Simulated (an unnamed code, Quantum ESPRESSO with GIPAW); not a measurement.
# NMR of Sn2Sr2Na2O7, a substituted cell of Sr2SnO4

Wanted: shieldings and quadrupolar couplings for each kind of site. The system is Sn2Sr2Na2O7, made from Sr2SnO4: 2 Sr replaced by Na, one O taken out.

## Step 1: DFT relaxation

NMR parameters follow bond lengths and angles closely, so the start is relaxed by DFT first. Cell and atoms are free.

This step: DFT, PBE, plane-wave PAW, default files, scalar-relativistic, relaxation (unnamed code).

input.yaml

```yaml
crystal:
  lattice:
    - [2.861979, -6.283568, 0.0]
    - [2.861979, 6.283568, 0.0]
    - [0.0, 0.0, 5.813738]
  atoms:
    - { symbol: Sn, position: [0.006854, 0.003008, 0.996315] }
    - { symbol: Sn, position: [0.511687, 0.517988, 0.500703] }
    - { symbol: Sr, position: [0.647895, 0.351577, 0.017359] }
    - { symbol: Sr, position: [0.859144, 0.156894, 0.509296] }
    - { symbol: Na, position: [0.346354, 0.641748, 0.981971] }
    - { symbol: Na, position: [0.146783, 0.847443, 0.499124] }
    - { symbol: O, position: [0.730252, 0.763607, 0.256595] }
    - { symbol: O, position: [0.761683, 0.732121, 0.750028] }
    - { symbol: O, position: [0.269428, 0.240963, 0.753547] }
    - { symbol: O, position: [0.156532, 0.833327, 0.049882] }
    - { symbol: O, position: [0.849507, 0.171051, 0.948267] }
    - { symbol: O, position: [0.344375, 0.667294, 0.553674] }
    - { symbol: O, position: [0.671818, 0.338691, 0.452757] }
  symmetry: { detect: false }
kpoints:
  mp_grid: { grid: [2, 2, 2] }
scf:
  occupations: { method: fermi_dirac, width: 0.05 }
hamiltonian:
  xc: pbe
output:
  forces: true
  stress: true
relax:
  f_tol: 0.03
  max_steps: 100
  escape_saddle: false
  cell: { stress_tol: 0.3, fix: [] }
```

Launch:

```sh
$ dft run input.yaml --threads 4 --pin off --max-ram 8192MiB --backend cpu --events-out ev --progress --plain --runs-dir out
```

Numbers of over 12 decimals in the logs are rounded to 6 here.

Log:

```text
Engine: dft, x86_64-unknown-linux-gnu
Pseudopotentials: kind: paw
Pseudopotential: Sn, paw, valence charge 14, recommended cutoff 420 eV (normal), Sn.paw
Pseudopotential: Sr, paw, valence charge 10, recommended cutoff 420 eV (normal), Sr.paw
Pseudopotential: Na, paw, valence charge 9, recommended cutoff 420 eV (normal), Na.paw
Pseudopotential: O, paw, valence charge 6, recommended cutoff 420 eV (normal), O.paw
Functional definition: PBE
  parameter kappa = 0.804
  parameter beta = 0.066725
  exchange = pbe_x(kappa = kappa, mu = beta*pi^2/3)
  correlation = pbe_c(beta = beta)
Crystal: 13 atoms, lattice volume = 209.102 Å³
Basis set: ecut = 420 eV, 4075 PW (Γ), exchange–correlation on 96×96×80 points (8 copies of the dense FFT grid, shifted against one another)
Bands: 67, of which v1, the nominal top of the filled ones, is band 54 counted from 1 (53 counted from 0)
Symmetry: 1 space group operations
k-points: 8
Non-local potential: Sn, projectors of the file, l = 0: 2, l = 1: 2, l = 2: 2, l = 3: 2
Non-local potential: Sr, projectors of the file, l = 0: 3, l = 1: 2, l = 2: 2
Non-local potential: Na, projectors of the file, l = 0: 3, l = 1: 2, l = 2: 1
Non-local potential: O, projectors of the file, l = 0: 2, l = 1: 2, l = 2: 1
PAW form: soft (Blöchl's): semilocal exchange-correlation on the pseudo side does not see the compensation charge
PAW one-centre angular grid: Sn, 590 points (default); XC on 64 Gauss nodes
PAW one-centre angular grid: Sr, 110 points (default); XC on 64 Gauss nodes
PAW one-centre angular grid: Na, 110 points (default); XC on 64 Gauss nodes
PAW one-centre angular grid: O, 110 points (default); XC on 64 Gauss nodes
Initial density: superposition of atomic densities (neutral atoms: chi_scale 0, normalization atom), corrected by the library's trained network
Initial wavefunctions: pseudopotential atomic-orbital guess
Functional: x = pbe(κ = 0.804, μ = 0.219515), c = pbe(β = 0.066725)
SCF iter   1: F=—  HF=-26087.414112 eV  |F-HF|=—  |Δ(HF+E_count)|=         —  Δρ=6.60e-3  dr2=1.68e-1  ethr=1.77e-3  ⟨swp⟩=8.4  Hψ=2778  notcnv=0  defer=15
preconditioner: auto → Resta (q_TF=auto, 2.444 Å⁻¹)  ε∞=3.1  [insulator: Δε(μ)=0.467 eV  Ē_g=17.708 eV  σ=0.050 eV  W_gap=0.98  n_scr=50 (ndim 8)  ℏωp=25.7 eV  f_vac=0.070  D(μ)=0.14/eV (n_scr^D=0)  ε∞_Penn≈3.1]
SCF iter   2: F=—  HF=-26087.386514 eV  |F-HF|=—  |Δ(HF+E_count)|=   2.76e-2  Δρ=4.33e-3  dr2=4.41e-2  ethr=1.56e-4  ⟨swp⟩=3.0  Hψ=778  notcnv=0  defer=36
SCF iter   3: F=—  HF=-26087.381634 eV  |F-HF|=—  |Δ(HF+E_count)|=   4.88e-3  Δρ=3.12e-3  dr2=2.73e-2  ethr=4.08e-5  ⟨swp⟩=2.0  Hψ=777  notcnv=0  defer=36
SCF iter   4: F=—  HF=-26087.378600 eV  |F-HF|=—  |Δ(HF+E_count)|=   3.03e-3  Δρ=1.41e-3  dr2=4.64e-3  ethr=2.52e-5  ⟨swp⟩=2.0  Hψ=706  notcnv=0  defer=36
SCF iter   5: F=—  HF=-26087.378192 eV  |F-HF|=—  |Δ(HF+E_count)|=   4.09e-4  Δρ=4.72e-4  dr2=4.35e-4  ethr=4.30e-6  ⟨swp⟩=2.0  Hψ=661  notcnv=0  defer=36
SCF iter   6: F=—  HF=-26087.378405 eV  |F-HF|=—  |Δ(HF+E_count)|=   2.14e-4  Δρ=3.32e-4  dr2=2.25e-4  ethr=4.03e-7  ⟨swp⟩=2.0  Hψ=672  notcnv=0  defer=36
SCF iter   7: F=—  HF=-26087.378401 eV  |F-HF|=—  |Δ(HF+E_count)|=   4.13e-6  Δρ=9.94e-5  dr2=1.72e-5  ethr=2.08e-7  ⟨swp⟩=2.0  Hψ=660  notcnv=0  defer=36
SCF iter   8: F=—  HF=-26087.378436 eV  |F-HF|=—  |Δ(HF+E_count)|=   3.51e-5  Δρ=3.62e-5  dr2=2.47e-6  ethr=1.59e-8  ⟨swp⟩=2.0  Hψ=969  notcnv=0  defer=36
SCF iter   9: F=—  HF=-26087.378438 eV  |F-HF|=—  |Δ(HF+E_count)|=   2.34e-6  Δρ=2.19e-5  dr2=8.59e-7  ethr=2.29e-9  ⟨swp⟩=2.0  Hψ=771  notcnv=0  defer=36
SCF iter  10: F=—  HF=-26087.378439 eV  |F-HF|=—  |Δ(HF+E_count)|=   3.19e-7  Δρ=7.43e-6  dr2=1.18e-7  ethr=7.95e-10  ⟨swp⟩=2.0  Hψ=732  notcnv=0  defer=36
SCF iter  11: F=—  HF=-26087.378439 eV  |F-HF|=—  |Δ(HF+E_count)|=   8.74e-8  Δρ=6.82e-6  dr2=1.03e-7  ethr=9.26e-11  ⟨swp⟩=5.0  Hψ=1774  notcnv=0
[...]
relax step  16: F+E_penalty+E_count = -26089.26398477 eV  Δ(F+E_penalty+E_count) = -1.315e-3 eV  max|allowed force component| = 1.887e-2 eV/Å  Δτ_max = 0.0161 Å  P = +0.069 GPa  Ω = 210.396 Å³  energy of the carried Pulay correction = -3.665e-3 eV  (7 SCF iters, dr2 threshold 3.06e-7 eV, accepted)
relax step  18: F+E_penalty+E_count = -26089.28722368 eV  Δ(F+E_penalty+E_count) = -2.320e-3 eV  max|allowed force component| = 2.920e-2 eV/Å  Δτ_max = 0.0274 Å  P = +0.026 GPa  Ω = 210.803 Å³  energy of the carried Pulay correction = -1.295e-3 eV  (7 SCF iters, dr2 threshold 7.86e-7 eV, accepted)
relax step  19: F+E_penalty+E_count = -26089.28972339 eV  Δ(F+E_penalty+E_count) = -2.500e-3 eV  max|allowed force component| = 2.880e-2 eV/Å  Δτ_max = 0.0000 Å  P = +0.032 GPa  Ω = 210.803 Å³  stress off target by 1.32e-1 GPa  SCF on the basis re-selected at this cell (its energy is not comparable with the rows above)  (6 SCF iters)
basis re-selected at this cell: Δ(F+E_penalty+E_count) = -2.500e-3 eV, ΔP = +0.006 GPa vs the last step (what re-selecting the basis moved, of the pressure what is left beyond the Pulay correction that the steps carried, after the strain that the cell walked since its last selection, with what the two solves' SCF thresholds leave and, on support functions, any second-order correction that the steps lacked; it is no m [...]
SCF converged after 6 iterations
Free energy (F): -26089.289723 eV
Harris-Foulkes:  -26089.289723 eV  (|F-HF|=1.78e-9)
Internal energy: -26089.289723 eV  (E = F + TS)
E sigma→0 (E₀):  -26089.289723 eV
Entropy (-TS):   -0.000000 eV (-0.000 meV/atom)
Fermi energy:    6.876936 eV
--- Per-component energies (eV) ---
  E_band       = -829.147117
  E_kinetic    = 2337.019990
  E_local      = -8735.237510  (includes V_loc(G=0)·N_el)
  E_nonlocal   = 911.252112
  E_hartree    = 3541.584016
  E_xc         = -1705.702745
  E_vxc        = -1276.246980  (∫ρ·V_xc dr)
  E_paw        = -15312.487589  (= ΣΔE_a)
  E_vpaw       = -1149.120039  (= ΣTr[D̂ρ^β])
  E_aug_tail   = 0.016826  (compensation charges beyond the density's cutoff)
  E_ewald      = -7125.734824
  E_smearing   = -0.000000  (= −TS)
  E_closure    = -0.000000  (closes the sum)
  Σ components = -26089.289723   (vs F -26089.289723, Δ=0.00e0)
--- Forces (eV/Å), atoms counted from 1 ---
  atom   1  Sn    -0.02879606     0.00183691     0.01056418
  atom   2  Sn     0.01589183    -0.00570477    -0.00477168
  atom   3  Sr     0.00034160    -0.01083141     0.00381416
  atom   4  Sr    -0.00284170     0.01160328    -0.01280959
  atom   5  Na    -0.00695035     0.00157039     0.00071036
  atom   6  Na     0.01834630    -0.00948764    -0.00272740
  atom   7  O     -0.00174311     0.00566635    -0.00372646
  atom   8  O     -0.00571764    -0.00427523     0.00820520
  atom   9  O      0.00564980     0.00178027    -0.00549655
  atom  10  O     -0.00510756     0.01174658    -0.00864716
  atom  11  O      0.00056393    -0.00210091    -0.00647528
  atom  12  O      0.00221279    -0.00659495     0.01018998
  atom  13  O      0.00814899     0.00479842     0.01116016
  max |Σ_I F_I| component: 1.01e-5 eV/Å
--- Stress (GPa, compression-positive) ---
        0.129142      -0.014226      -0.014755
       -0.014226      -0.009758      -0.001726
       -0.014755      -0.001726      -0.023332
  P = ⅓ Tr σ = 0.0320 GPa (0.320 kbar)
--- Relaxed structure (17 steps of the walk, 16 accepted, 2 SCFs on fresh bases) ---
  F+E_penalty+E_count = -26089.28972339 eV   max|allowed force component| = 2.880e-2 eV/Å   (the final SCF, on the basis selected at the relaxed cell)
  cell:  # Å, volume = 210.8031 Å³
    - [3.049810, -6.237476, 0.024850]
    - [2.999839, 6.214716, 0.090044]
    - [0.116696, 0.030159, 5.599151]
  atoms:
    - { symbol: Sn, position: [-0.031071, -0.037700, 0.982910] }
    - { symbol: Sn, position: [0.532671, 0.534401, 0.513330] }
    - { symbol: Sr, position: [0.595066, 0.280374, 0.014085] }
    - { symbol: Sr, position: [0.912361, 0.227865, 0.511533] }
    - { symbol: Na, position: [0.297376, 0.607700, 1.036172] }
    - { symbol: Na, position: [0.217507, 0.888043, 0.499309] }
    - { symbol: O, position: [0.658079, 0.647956, 0.154809] }
    - { symbol: O, position: [0.844063, 0.834747, 0.649510] }
    - { symbol: O, position: [0.275910, 0.288715, 0.788470] }
    - { symbol: O, position: [0.192094, 0.889247, 0.082374] }
    - { symbol: O, position: [0.879015, 0.179716, 1.068638] }
    - { symbol: O, position: [0.310974, 0.623827, 0.466301] }
    - { symbol: O, position: [0.618267, 0.300820, 0.502077] }
```

The job ended after 24 s (4 threads of Intel Xeon Platinum 8488C (Sapphire Rapids), shared host; peak memory 0.76 GiB; 83 s of CPU time).

Step by step:

```
step  energy less that of the first step (eV)  largest force component (eV/Å)  pressure (GPa)  volume (Å³)
   1                                   0.0000                          2.4540           -0.62       209.10
   2                                  -0.9141                          1.0719           -0.73       212.48
   3                                  -1.2666                          0.4534            0.32       208.56
   4                                  -1.4497                          0.3019            0.14       209.30
   5                                  -1.4867                          0.2202           -0.23       211.98
   6                                  -1.5639                          0.2018           -0.10       212.13
   7                                  -1.6225                          0.1131            0.27       211.88
   8                                  -1.6573                          0.1229           -0.22       213.25
   9                                  -1.7267                          0.1051           -0.35       214.21
  10                                  -1.6807                          0.8630            0.29       213.77
  11                                  -1.7692                          0.0973           -0.08       213.40
  12                                  -1.8054                          0.1080           -0.11       213.12
  13                                  -1.8429                          0.2271           -0.29       212.27
  14                                  -1.8630                          0.1513            0.27       209.36
  15                                  -1.8842                          0.0700           -0.01       210.27
  16                                  -1.8855                          0.0189            0.07       210.40
 17*                                  -1.9065                          0.0188            0.21       210.40
  18                                  -1.9088                          0.0292            0.03       210.80
 19*                                  -1.9113                          0.0288            0.03       210.80
```

Relaxation steps marked * repeat the geometry before them on a plane-wave basis chosen anew for their cell, so energy and pressure can jump there. Relaxation step 10 was tried and not accepted.

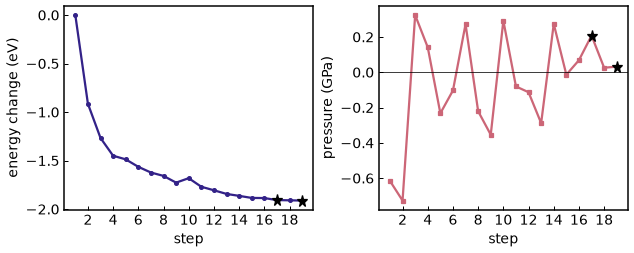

Energy and pressure along the relaxation. Stars mark steps on a basis chosen anew.

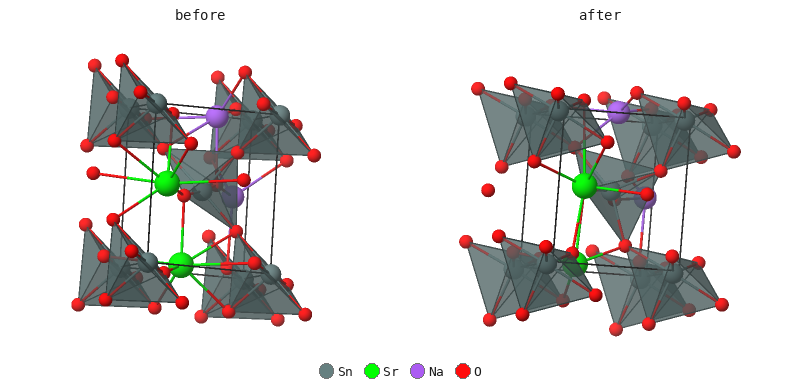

The structure before and after the relaxation, drawn at the same scale. Bonds to atoms that aren't drawn are left out.

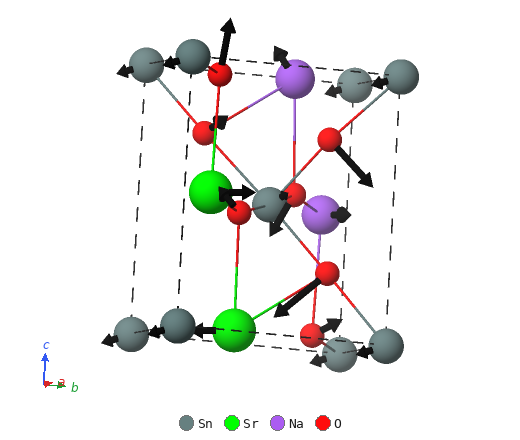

Displacements in the relaxation, exaggerated, measured against the changing cell; the longest in the cell stands for 0.86 Å. Bonds to atoms that aren't drawn are left out. Some periodic images of atoms are drawn too.

| cell as run | before | after | change |
| --- | --- | --- | --- |
| a (Å) | 6.905 | 6.943 | +0.6 % |
| b (Å) | 6.905 | 6.901 | -0.0 % |
| c (Å) | 5.814 | 5.600 | -3.7 % |
| α (°) | 90.00 | 88.46 | -1.7 % |
| β (°) | 90.00 | 89.55 | -0.5 % |
| γ (°) | 131.02 | 128.17 | -2.2 % |
| volume (Å³/atom) | 16.08 | 16.22 | +0.8 % |

The atoms that moved most (Å, as changes of fractional coordinates times the final cell):

```csv
atom,dx,dy,dz,length
O7,-0.579,-0.272,-0.582,0.865
O8,0.547,0.121,-0.552,0.786
O11,0.130,-0.127,0.675,0.699
O12,-0.242,-0.064,-0.494,0.554
Na5,-0.245,0.096,0.299,0.398
O13,-0.271,0.100,0.271,0.397
Sr3,-0.375,-0.113,-0.026,0.393
Sr4,0.375,0.109,0.020,0.392
```

Final coordinates:

```
Sn Sr Na O
1.0
     3.04981   -6.23748    0.02485
     2.99984    6.21472    0.09004
     0.11670    0.03016    5.59915
Sn Sr Na O
2 2 2 7
Direct
  0.96893 0.96230 0.98291
  0.53267 0.53440 0.51333
  0.59507 0.28037 0.01409
  0.91236 0.22787 0.51153
  0.29738 0.60770 0.03617
  0.21751 0.88804 0.49931
  0.65808 0.64796 0.15481
  0.84406 0.83475 0.64951
  0.27591 0.28871 0.78847
  0.19209 0.88925 0.08237
  0.87901 0.17972 0.06864
  0.31097 0.62383 0.46630
  0.61827 0.30082 0.50208
```

## Step 2: Field gradients

Nuclei with spin above ½ feel the field gradient, which sets the width and offset of their lines. It is a ground-state property, so one SCF run gives it.

This step: DFT, PBE, plane waves, default PAW files, scalar-relativistic, field gradients, on the relaxed atoms.

input.yaml

```yaml
crystal:
  lattice:
    - [3.04980974, -6.23747643, 0.02485049]
    - [2.99983856, 6.21471604, 0.09004362]
    - [0.11669623, 0.03015928, 5.5991508]
  atoms:
    - { symbol: Sn, position: [-0.03107081, -0.03770003, 0.98290999] }
    - { symbol: Sn, position: [0.53267143, 0.53440075, 0.51333009] }
[... 5 atom lines left out ...]
    - { symbol: O, position: [0.84406308, 0.83474734, 0.64951003] }
    - { symbol: O, position: [0.27591049, 0.28871474, 0.78846999] }
    - { symbol: O, position: [0.19209365, 0.88924686, 0.08237421] }
    - { symbol: O, position: [0.87901492, 0.17971627, 1.06863788] }
    - { symbol: O, position: [0.31097358, 0.62382719, 0.46630087] }
    - { symbol: O, position: [0.61826657, 0.3008205, 0.5020772] }
  symmetry: { detect: false }
kpoints:
  mp_grid: { grid: [3, 3, 3] }
scf:
  occupations: { method: fixed }
hamiltonian:
  xc: pbe
  pseudopotentials: { kind: paw, frozen_core: stored }
output:
  forces: true
  stress: true
  efg: { quadrupole_moments_barn: { Sr: 0.305, Na: 0.104, O: -0.02558 } }
```

Launch:

```sh
$ dft run input.yaml --threads 2 --pin off --max-ram 5120MiB --backend cpu --events-out ev --progress --plain --runs-dir out
```

Log:

```text
[... set-up, SCF cycles and energies left out ...]
--- PAW observables at the nuclei: V_zz in 10²¹ V/m², potentials from the cell's mean, atoms counted from 1 ---
  atom   1  Sn V_zz =   -12.886119   η = 0.1965   by run symmetry: not_imposed
            electrostatic potential = -8169.826045 V   contact ρ = none
  atom   2  Sn V_zz =   -13.431596   η = 0.5119   by run symmetry: not_imposed
            electrostatic potential = -8169.866531 V   contact ρ = none
  atom   3  Sr V_zz =    +7.306931   η = 0.6276   by run symmetry: not_imposed   C_q = +53.8876 MHz
            electrostatic potential = -5508.888405 V   contact ρ = none
  atom   4  Sr V_zz =    +6.807397   η = 0.6172   by run symmetry: not_imposed   C_q = +50.2036 MHz
            electrostatic potential = -5508.785583 V   contact ρ = none
  atom   5  Na V_zz =    +1.159844   η = 0.5703   by run symmetry: not_imposed   C_q = +2.9167 MHz
            electrostatic potential = -980.496673 V   contact ρ = none
  atom   6  Na V_zz =    -0.681180   η = 0.5295   by run symmetry: not_imposed   C_q = -1.7130 MHz
            electrostatic potential = -980.467686 V   contact ρ = none
  atom   7  O  V_zz =   +10.308230   η = 0.5368   by run symmetry: not_imposed   C_q = -6.3759 MHz
            electrostatic potential = -623.001006 V   contact ρ = none
  atom   8  O  V_zz =    +8.480891   η = 0.4292   by run symmetry: not_imposed   C_q = -5.2456 MHz
            electrostatic potential = -622.275558 V   contact ρ = none
  atom   9  O  V_zz =   +10.735819   η = 0.3827   by run symmetry: not_imposed   C_q = -6.6403 MHz
            electrostatic potential = -623.306677 V   contact ρ = none
  atom  10  O  V_zz =    +9.852793   η = 0.4910   by run symmetry: not_imposed   C_q = -6.0942 MHz
            electrostatic potential = -623.169783 V   contact ρ = none
  atom  11  O  V_zz =    +8.822706   η = 0.4725   by run symmetry: not_imposed   C_q = -5.4570 MHz
            electrostatic potential = -622.906972 V   contact ρ = none
  atom  12  O  V_zz =    +9.555912   η = 0.4971   by run symmetry: not_imposed   C_q = -5.9105 MHz
            electrostatic potential = -623.420655 V   contact ρ = none
  atom  13  O  V_zz =    +7.762094   η = 0.5180   by run symmetry: not_imposed   C_q = -4.8010 MHz
            electrostatic potential = -623.076820 V   contact ρ = none
```

The job ended after 13 s (2 threads of Intel Xeon at 2.30GHz, shared host; peak memory 0.55 GiB).

The largest coupling is 53.9 MHz, on Sr3 (Sr[6]).

[end of part 1 of 2]

[Banner, clock, file and message-heading lines were taken out of the pw.x and gipaw.x logs.]

[Logs are printed without paths, hosts, clocks, repeated set-up lines and the standing remarks that a program may print on its own settings, such as how far it seeks lower states.]

[Hosts, paths, dates, database ids (printed as entryN), source tags and the programs' standing remarks are cut or masked in the printed files.]

[Where a shifted k mesh is named, it is that of the shielding runs; field gradients and relaxations by the unnamed code can have run on the unshifted mesh.]

[This study's Quantum ESPRESSO runs used a patched development version (8.0dev).]
